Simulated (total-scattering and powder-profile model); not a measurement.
# Al₂O₃ on a powder diffractometer, simulated

Corundum (Al₂O₃) (space group R3̄c, No. 167), with a = 4.761 Å and c = 12.996 Å. The scan is simulated, not measured: kinematic lines for Co Kα₁ and Kα₂ radiation, an instrument's peak width, crystallites of 25 nm and a microstrain of 0.05 %, a background and counting noise; each point is the mean of 11 steps.

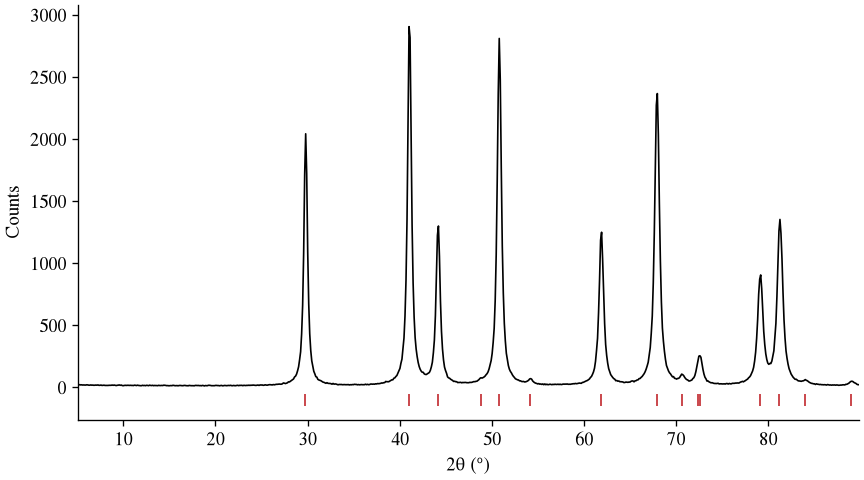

The ticks mark the lines that reach 0.4 % of the strongest. Of the ten that reach 3 % of the strongest, nine form maxima of their own and one merges with a neighbour. The highest peak, at 41.07°, is (104) with d = 2.552 Å. Kα₂ sets a second peak of half the height beside each line, 0.21° higher for (300) at 81.2°, where a line is 0.61° wide, so that the two merge.
